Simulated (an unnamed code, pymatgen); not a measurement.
# Lattice constants of Ca₃P₂O₈: measured and computed

Ca₃P₂O₈ (space group R3̄m, No. 166), a = 5.252 Å and c = 18.690 Å, as measured (American Mineralogist 98, 1585 (2013)). The cell and the atoms were relaxed at zero pressure with four functionals in the unnamed code.

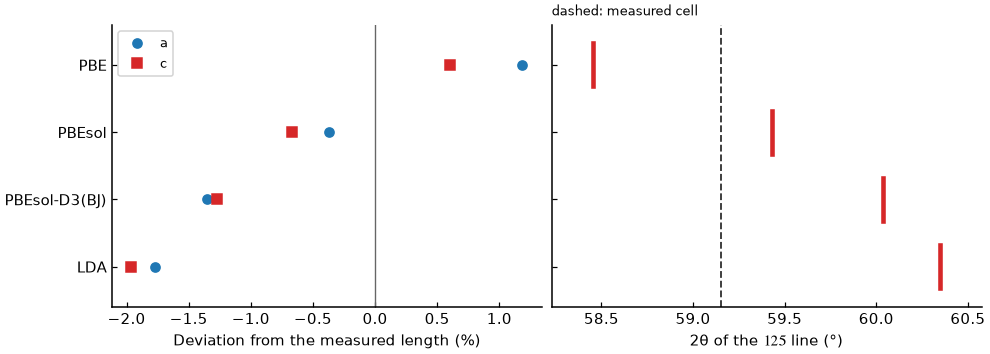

PBEsol comes closest to the measured volume (−1.4 %); LDA gives the smallest cell (−5.4 %) and PBE the largest (+3.0 %). LDA, PBEsol and PBE follow in their usual order: LDA binds most strongly, PBE least. The dispersion correction in PBEsol-D3(BJ) makes the cell's volume 2.6 % smaller than with PBEsol alone. In a powder pattern that matters: with Cu Kα radiation (1.5418 Å) the (125) line stands at 59.15° for the measured cell and between 58.46° and 60.35° for the computed ones. The computed cells leave out thermal expansion and zero-point motion, which usually make a real cell slightly larger; the temperature of the measurement isn't recorded.

| functional | a (Å) | c (Å) | volume (%) |
| --- | --- | --- | --- |
| measured | 5.252 | 18.690 |  |
| LDA | 5.159 | 18.324 | −5.4 |
| PBEsol-D3(BJ) | 5.181 | 18.453 | −3.9 |
| PBEsol | 5.233 | 18.565 | −1.4 |
| PBE | 5.314 | 18.803 | +3.0 |

Wall times of the underlying runs (Ca3P2O8), all on 4 threads of Intel Xeon Platinum 8375C at 2.90GHz (Ice Lake), shared host:

| program | run | level | atoms | k-mesh | cutoff | wall time |
| --- | --- | --- | --- | --- | --- | --- |
| pymatgen | X-ray powder pattern | – | – | – | – | 1.5 s |
| unnamed code | cell relaxation | PBEsol | 13 | 6×6×6 | 420 eV | 25 s |
| unnamed code | cell relaxation | PBEsol-D3(BJ) | 13 | 6×6×6 | 420 eV | 25 s |
| unnamed code | cell relaxation | LDA | 13 | 6×6×6 | 420 eV | 28 s |
| unnamed code | cell relaxation | PBE | 13 | 6×6×6 | 420 eV | 25 s |
